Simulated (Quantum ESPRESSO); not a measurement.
**FeO (Wuestite): orders under uniaxial strain**

Wanted: the trend of the moments of FeO (Wuestite) with uniaxial strain.

Calculated with Quantum ESPRESSO 7.5; PBEsol with U = 3.6 eV on Fe d (ortho-atomic projectors); plane waves with GBRV 1.5 PBEsol potentials, no spin-orbit coupling.

## (1) Set-up

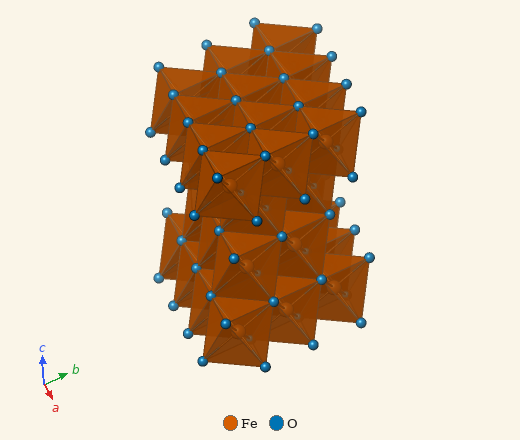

Start, viewed from a free direction; iron orange, oxygen blue. 3×2×1 cells are drawn. This picture shows the conventional cell, with its axes. Some periodic images of atoms are drawn too.

Structure file:

```cif
data_structure
_symmetry_space_group_name_H-M 'R-3m:H'
_symmetry_Int_Tables_number 166
_cell_length_a 3.0376
_cell_length_b 3.0376
_cell_length_c 7.5587
_cell_angle_alpha 90.000
_cell_angle_beta 90.000
_cell_angle_gamma 120.000
_cell_volume 60.40
loop_
_atom_site_label
_atom_site_type_symbol
_atom_site_symmetry_multiplicity
_atom_site_Wyckoff_symbol
_atom_site_fract_x
_atom_site_fract_y
_atom_site_fract_z
_atom_site_occupancy
Fe1 Fe 3 a 0.00000 0.00000 0.00000 1
O1 O 3 b 0.33333 0.66667 0.16667 1
```

The cell comes from the Crystallography Open Database.

## (2) Factor along z 0.94, ferro +

Lengths along Cartesian z scale by the factor. Atoms keep their fractional places. Seeded atoms are those given a starting moment.

pw.in

```
&CONTROL
  calculation = 'scf'
  prefix = 'pwscf'
  outdir = './tmp'
  pseudo_dir = './pseudo'
  disk_io = 'nowf'
  tprnfor = .true.
  tstress = .true.
/
&SYSTEM
  ibrav = 0
  nat = 2
  ntyp = 2
  ecutwfc = 40
  ecutrho = 280
  nbnd = 20
  occupations = 'smearing'
  smearing = 'fd'
  degauss = 0.00734986
  nspin = 2
  starting_magnetization(1) = 0.25
  starting_magnetization(2) = 0
/
&ELECTRONS
  conv_thr = 4d-09
  electron_maxstep = 150
  mixing_beta = 0.3
/
ATOMIC_SPECIES
Fe     55.8450 fe_pbesol_v1.5.uspp.F.UPF
O      15.9990 o_pbesol_v1.2.uspp.F.UPF
CELL_PARAMETERS angstrom
   1.5188209023    0.8768916568    2.3684026475
  -1.5188209023    0.8768916568    2.3684026475
   0.0000000000   -1.7537833135    2.3684026475
ATOMIC_POSITIONS crystal
Fe      0.0000000000    0.0000000000    0.0000000000
O       0.5000000000    0.5000000000    0.5000000000
K_POINTS automatic
8 8 8 0 0 0
HUBBARD {ortho-atomic}
U Fe-3d 3.6000
```

Launch:

```
> OMP_NUM_THREADS=1 mpirun -n 2 pw.x -nk 2 -in pw.in > pw.out
```

Log:

```text
Program PWSCF v.7.5 starts

     Message from routine setup:
     using ibrav=0 with symmetry is DISCOURAGED, use correct ibrav instead

     K-points division:     npool     =       2
     Subspace diagonalization in iterative solution of the eigenvalue problem:

     bravais-lattice index     =            0
     lattice parameter (alat)  =       5.5691  a.u.
     unit-cell volume          =     127.7191 (a.u.)^3
     number of atoms/cell      =            2
     number of atomic types    =            2
     number of electrons       =        22.00
     number of Kohn-Sham states=           20
     kinetic-energy cutoff     =      40.0000  Ry
     charge density cutoff     =     280.0000  Ry
     scf convergence threshold =      4.0E-09
     mixing beta               =       0.3000
     number of iterations used =            8  plain     mixing
     Exchange-correlation= SLA  PW   PSX  PSC
                           (   1   4  10   8   0   0   0)
     Hubbard projectors: ortho-atomic
     Hubbard parameters of DFT+U (Dudarev formulation) in eV:
     U(Fe-3d) =  3.6000

     Internal variables: lda_plus_u =T, lda_plus_u_kind = 0

     Internal variables: orbital_resolved =F, hub_pot_fix =F, apply_U = F

     celldm(1)=   5.569112  celldm(2)=   0.000000  celldm(3)=   0.000000
     celldm(4)=   0.000000  celldm(5)=   0.000000  celldm(6)=   0.000000

     crystal axes: (cart. coord. in units of alat)
               a(1) = (   0.515370   0.297549   0.803653 )
               a(2) = (  -0.515370   0.297549   0.803653 )
               a(3) = (   0.000000  -0.595098   0.803653 )

     reciprocal axes: (cart. coord. in units 2 pi/alat)
               b(1) = (  0.970176  0.560131  0.414773 )
               b(2) = ( -0.970176  0.560131  0.414773 )
               b(3) = (  0.000000 -1.120263  0.414773 )

     PseudoPot. # 1 for Fe read from file:
     fe_pbesol_v1.5.uspp.F.UPF
     Pseudo is Ultrasoft + core correction, Zval = 16.0

     PseudoPot. # 2 for O  read from file:
     o_pbesol_v1.2.uspp.F.UPF
     Pseudo is Ultrasoft + core correction, Zval =  6.0

     atomic species   valence    mass     pseudopotential
     Fe               16.00    55.84500     Fe( 1.00)
     O                 6.00    15.99900     O ( 1.00)

     Starting magnetic structure
     atomic species   magnetization
     Fe              0.250
     O               0.000

     12 Sym. Ops., with inversion, found

   Cartesian axes

     site n.     atom                  positions (alat units)
         1        Fe     tau(   1) = (   0.0000000   0.0000000   0.0000000  )
         2        O      tau(   2) = (   0.0000000   0.0000000   1.2054792  )

     number of k points=    65  Fermi-Dirac smearing, width (Ry)=  0.0073
                       cart. coord. in units 2pi/alat
        k(    1) = (   0.0000000   0.0000000   0.0000000), wk =   0.0019531
        k(    2) = (   0.0000000  -0.1400328   0.0518466), wk =   0.0117188
        k(    3) = (   0.0000000  -0.2800657   0.1036932), wk =   0.0117188
        k(    4) = (   0.0000000  -0.4200985   0.1555398), wk =   0.0117188
        k(    5) = (  -0.0000000   0.5601314  -0.2073864), wk =   0.0058594
        [... 60 further k-points ...]

     Dense  grid:    10091 G-vectors     FFT dimensions: (  30,  30,  30)

     Smooth grid:     4393 G-vectors     FFT dimensions: (  24,  24,  24)

     Check: negative core charge=   -0.000048
     Generating pointlists ...
     new r_m :   0.2962 (alat units)  1.6496 (a.u.) for type    1
     new r_m :   0.2962 (alat units)  1.6496 (a.u.) for type    2

     Initial potential from superposition of free atoms

     starting charge      21.0000, renormalised to      22.0000

     STARTING HUBBARD OCCUPATIONS:

     =================== HUBBARD OCCUPATIONS ===================
     ------------------------ ATOM    1 ------------------------
     Tr[ns(  1)] (up, down, total) =   5.00000  0.00000  5.00000
     Atomic magnetic moment for atom   1 =   5.00000
     [... lines left out ...]
     Number of occupied Hubbard levels =    5.0000

     Atomic wfc used for Hubbard projectors are orthogonalized

     Starting wfcs are   17 randomized atomic wfcs +    3 random wfcs

     Self-consistent Calculation

     iteration #  1     ecut=    40.00 Ry     beta= 0.30
     Davidson diagonalization with overlap
     ethr =  1.00E-02,  avg # of iterations =  5.1

     =================== HUBBARD OCCUPATIONS ===================
     ------------------------ ATOM    1 ------------------------
     Tr[ns(  1)] (up, down, total) =   4.84945  0.76324  5.61269
     Atomic magnetic moment for atom   1 =   4.08620
     [... lines left out ...]
     Number of occupied Hubbard levels =    5.6127

     total energy              =    -282.08427930 Ry
     estimated scf accuracy    <       0.72677938 Ry

     total magnetization       =     4.23 Bohr mag/cell
     absolute magnetization    =     4.24 Bohr mag/cell

     iteration #  2     ecut=    40.00 Ry     beta= 0.30
     Davidson diagonalization with overlap
     ethr =  3.30E-03,  avg # of iterations =  1.9

     total energy              =    -282.26703931 Ry
     estimated scf accuracy    <       0.08034430 Ry

     total magnetization       =     4.00 Bohr mag/cell
     absolute magnetization    =     4.01 Bohr mag/cell

     [... further iterations left out ...]

     iteration # 11     ecut=    40.00 Ry     beta= 0.30
     Davidson diagonalization with overlap
     ethr =  1.16E-09,  avg # of iterations =  2.0

     total energy              =    -282.28456989 Ry
     estimated scf accuracy    <       0.00000001 Ry

     total magnetization       =     4.00 Bohr mag/cell
     absolute magnetization    =     4.03 Bohr mag/cell

     iteration # 12     ecut=    40.00 Ry     beta= 0.30
     Davidson diagonalization with overlap
     ethr =  6.12E-11,  avg # of iterations =  1.7

     Magnetic moment per site  (integrated on atomic sphere of radius R)
     atom   1 (R=0.296)  charge= 13.4550  magn=  3.5322
     atom   2 (R=0.296)  charge=  5.7950  magn=  0.2609

     End of self-consistent calculation

     =================== HUBBARD OCCUPATIONS ===================
     ------------------------ ATOM    1 ------------------------
     Tr[ns(  1)] (up, down, total) =   4.94586  1.20604  6.15190
     Atomic magnetic moment for atom   1 =   3.73982
     [... lines left out ...]
     Number of occupied Hubbard levels =    6.1519

     Number of k-points >= 100: set verbosity='high' to print the bands.

     the Fermi energy is    15.9365 ev

!    total energy              =    -282.28456992 Ry
     estimated scf accuracy    <          3.4E-10 Ry
     smearing contrib. (-TS)   =      -0.00290647 Ry
     internal energy E=F+TS    =    -282.28166345 Ry

     The total energy is F=E-TS. E is the sum of the following terms:
     one-electron contribution =    -130.70753600 Ry
     hartree contribution      =      78.26890128 Ry
     xc contribution           =     -36.31393293 Ry
     ewald contribution        =    -193.64937775 Ry
     Hubbard energy            =       0.12028195 Ry

     total magnetization       =     4.00 Bohr mag/cell
     absolute magnetization    =     4.03 Bohr mag/cell

     convergence has been achieved in  12 iterations

     Forces acting on atoms (cartesian axes, Ry/au):

     atom    1 type  1   force =    -0.00000000    0.00000000   -0.00000000
     atom    2 type  2   force =     0.00000000    0.00000000    0.00000000

     Total force =     0.000000     Total SCF correction =     0.000000

     Computing stress (Cartesian axis) and pressure

          total   stress  (Ry/bohr**3)                   (kbar)     P=       62.92
   0.00035617  -0.00000000   0.00000000           52.39       -0.00        0.00
   0.00000000   0.00035617  -0.00000000            0.00       52.39       -0.00
   0.00000000  -0.00000000   0.00057089            0.00       -0.00       83.98

=------------------------------------------------------------------------------=
   JOB DONE.
=------------------------------------------------------------------------------=
```

Elapsed: 22 s, on 2 MPI ranks of Intel Xeon Platinum 8488C (Sapphire Rapids), shared host; peak memory 0.18 GiB; 43 s of CPU time.

Spin moment in the atom's sphere by atom:

```csv
atom,spin moment in the atom's sphere (μB)
Fe1,3.53
O2,0.26
```

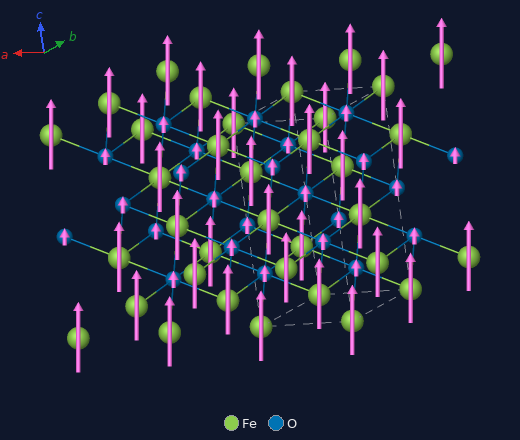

Spin moment in the atom's sphere as arrows, the longest 3.53 μB. Up and down stand for the sign. Arrows give size and sign along the axis of quantisation, drawn up and down the page. Each arrow also spans its atom, so small moments look longer than they are. Bonds to atoms that aren't drawn are left out. 3×2×1 conventional cells are drawn. Some periodic images of atoms are drawn too.

Numbers from this step:

```yaml
smearing_term_ts: 0.03954 eV
pressure: 6.292 GPa
magnetization: 4.003 μB
absolute_magnetization: 4.035 μB
final_state: ferromagnetic
```

## (3) Factor along z 0.94, antiferro q=(0,1/2,1/2) +-

The wavevector q is in fractions of the reciprocal vectors of the crystal's primitive cell, as the cells of these inputs are built from it; moments change sign between cells as cos(2π q·R).

pw.in

```
&CONTROL
  calculation = 'scf'
  prefix = 'pwscf'
  outdir = './tmp'
  pseudo_dir = './pseudo'
  disk_io = 'nowf'
  tprnfor = .true.
  tstress = .true.
/
&SYSTEM
  ibrav = 0
  nat = 4
  ntyp = 3
  ecutwfc = 40
  ecutrho = 280
  nbnd = 31
  occupations = 'smearing'
  smearing = 'fd'
  degauss = 0.00734986
  nspin = 2
  starting_magnetization(1) = 0.25
  starting_magnetization(2) = -0.25
  starting_magnetization(3) = 0
/
&ELECTRONS
  conv_thr = 8d-09
  electron_maxstep = 150
  mixing_beta = 0.3
/
ATOMIC_SPECIES
Fe1    55.8450 fe_pbesol_v1.5.uspp.F.UPF
Fe2    55.8450 fe_pbesol_v1.5.uspp.F.UPF
O      15.9990 o_pbesol_v1.2.uspp.F.UPF
CELL_PARAMETERS angstrom
   1.5188209023    0.8768916568    2.3684026475
  -3.0376418046    1.7537833136    4.7368052950
  -1.5188209023   -0.8768916567    4.7368052950
ATOMIC_POSITIONS crystal
Fe1     0.0000000000    0.0000000000    0.0000000000
Fe2     0.0000000000    0.5000000000    0.0000000000
O       0.5000000000    0.0000000000    0.5000000000
O       0.5000000000    0.5000000000    0.5000000000
K_POINTS automatic
8 4 8 0 0 0
HUBBARD {ortho-atomic}
U Fe1-3d 3.6000
U Fe2-3d 3.6000
```

Log:

```text
     [... lines left out ...]
Program PWSCF v.7.5 starts
     [... lines left out ...]
     number of atoms/cell      =            4
     [... lines left out ...]
     number of electrons       =        44.00
     number of Kohn-Sham states=           31
     kinetic-energy cutoff     =      40.0000  Ry
     charge density cutoff     =     280.0000  Ry
     scf convergence threshold =      8.0E-09
     [... lines left out ...]
      4 Sym. Ops., with inversion, found
     [... lines left out ...]
     number of k points=    86  Fermi-Dirac smearing, width (Ry)=  0.0073
     [... lines left out ...]
     iteration # 60     ecut=    40.00 Ry     beta= 0.30
     [... lines left out ...]
     Magnetic moment per site  (integrated on atomic sphere of radius R)
     atom   1 (R=0.296)  charge= 13.4771  magn=  3.4557
     atom   2 (R=0.296)  charge= 13.4771  magn= -3.4557
     atom   3 (R=0.296)  charge=  5.7972  magn= -0.0681
     atom   4 (R=0.296)  charge=  5.7972  magn=  0.0681
     [... lines left out ...]
     Tr[ns(  1)] (up, down, total) =   4.92835  1.23207  6.16042
     [... lines left out ...]
     Tr[ns(  2)] (up, down, total) =   1.23209  4.92836  6.16044
     [... lines left out ...]
     the Fermi energy is    15.7425 ev
!    total energy              =    -564.55086347 Ry
     estimated scf accuracy    <          5.1E-09 Ry
     smearing contrib. (-TS)   =      -0.00928789 Ry
     [... lines left out ...]
     total magnetization       =     0.00 Bohr mag/cell
     absolute magnetization    =     7.61 Bohr mag/cell
     convergence has been achieved in  60 iterations
     [... lines left out ...]
     Total force =     0.000000     Total SCF correction =     0.000000
     [... lines left out ...]
          total   stress  (Ry/bohr**3)                   (kbar)     P=      116.64
     [... lines left out ...]
```

Run time: 6 min. Hardware: 2 MPI ranks; peak memory 0.33 GiB.

Spin moment in the atom's sphere by atom:

```csv
atom,spin moment in the atom's sphere (μB)
Fe1,3.46
Fe2,-3.46
O3,-0.07
O4,0.07
```

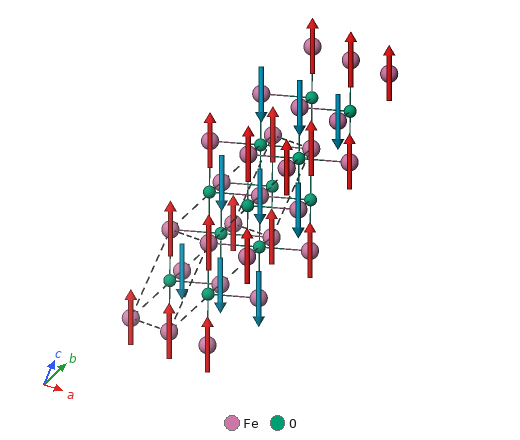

Spin moment in the atom's sphere as arrows, the longest 3.46 μB. Up and down stand for the sign. Arrows give size and sign along the axis of quantisation, drawn up and down the page. The two directions have two colours. Bonds to atoms that aren't drawn are left out. 2×1×2 cells are drawn. Some periodic images of atoms are drawn too.

This step gave:

```
smearing term TS       : 0.1264 eV
pressure               : 11.66 GPa
magnetization          : 0 μB
absolute magnetization : 7.609 μB
final state            : antiferromagnetic
```

## (4) Factor along z 0.94, no spin polarisation

pw.in

```
&CONTROL
  calculation = 'scf'
  prefix = 'pwscf'
  outdir = './tmp'
  pseudo_dir = './pseudo'
  disk_io = 'nowf'
  tprnfor = .true.
  tstress = .true.
/
&SYSTEM
  ibrav = 0
  nat = 2
  ntyp = 2
  ecutwfc = 40
  ecutrho = 280
  nbnd = 18
  occupations = 'smearing'
  smearing = 'fd'
  degauss = 0.00734986
/
&ELECTRONS
  conv_thr = 4d-09
  electron_maxstep = 150
  mixing_beta = 0.3
/
ATOMIC_SPECIES
Fe     55.8450 fe_pbesol_v1.5.uspp.F.UPF
O      15.9990 o_pbesol_v1.2.uspp.F.UPF
CELL_PARAMETERS angstrom
   1.5188209023    0.8768916568    2.3684026475
  -1.5188209023    0.8768916568    2.3684026475
   0.0000000000   -1.7537833135    2.3684026475
ATOMIC_POSITIONS crystal
Fe      0.0000000000    0.0000000000    0.0000000000
O       0.5000000000    0.5000000000    0.5000000000
K_POINTS automatic
8 8 8 0 0 0
HUBBARD {ortho-atomic}
U Fe-3d 3.6000
```

Log:

```text
     [... lines left out ...]
Program PWSCF v.7.5 starts
     [... lines left out ...]
     number of atoms/cell      =            2
     [... lines left out ...]
     number of electrons       =        22.00
     number of Kohn-Sham states=           18
     kinetic-energy cutoff     =      40.0000  Ry
     charge density cutoff     =     280.0000  Ry
     scf convergence threshold =      4.0E-09
     [... lines left out ...]
     12 Sym. Ops., with inversion, found
     [... lines left out ...]
     number of k points=    65  Fermi-Dirac smearing, width (Ry)=  0.0073
     [... lines left out ...]
     iteration # 12     ecut=    40.00 Ry     beta= 0.30
     [... lines left out ...]
     Tr[ns(  1)] =   6.38154
     [... lines left out ...]
     the Fermi energy is    14.2616 ev
!    total energy              =    -282.19041898 Ry
     estimated scf accuracy    <          5.6E-11 Ry
     smearing contrib. (-TS)   =      -0.00000398 Ry
     [... lines left out ...]
     convergence has been achieved in  12 iterations
     [... lines left out ...]
     Total force =     0.000000     Total SCF correction =     0.000000
     [... lines left out ...]
          total   stress  (Ry/bohr**3)                   (kbar)     P=     -203.02
     [... lines left out ...]
```

Run time: 11 s. Hardware: 2 MPI ranks; peak memory 0.16 GiB; 21 s of CPU time.

Read from the output:

| Item | Value |
| --- | --- |
| smearing term TS | 5.41e-5 eV |
| pressure | -20.30 GPa |
| final state | non-magnetic (no spin polarisation) |

(Part 1 of 2 ends here.)

[Logs and program files are shortened in this print: banners, set-up blocks, solver, clock and traceback lines can be left out without a mark of their own.]

[Logs are printed without paths, hosts, clocks, repeated set-up lines and the standing remarks that a program may print on its own settings, such as how far it seeks lower states.]

[Hosts, paths, dates, database ids (printed as entryN), source tags and the programs' standing remarks are cut or masked in the printed files.]

[Where a cell is said to come from a database of computed structures, the database is the Materials Project.]
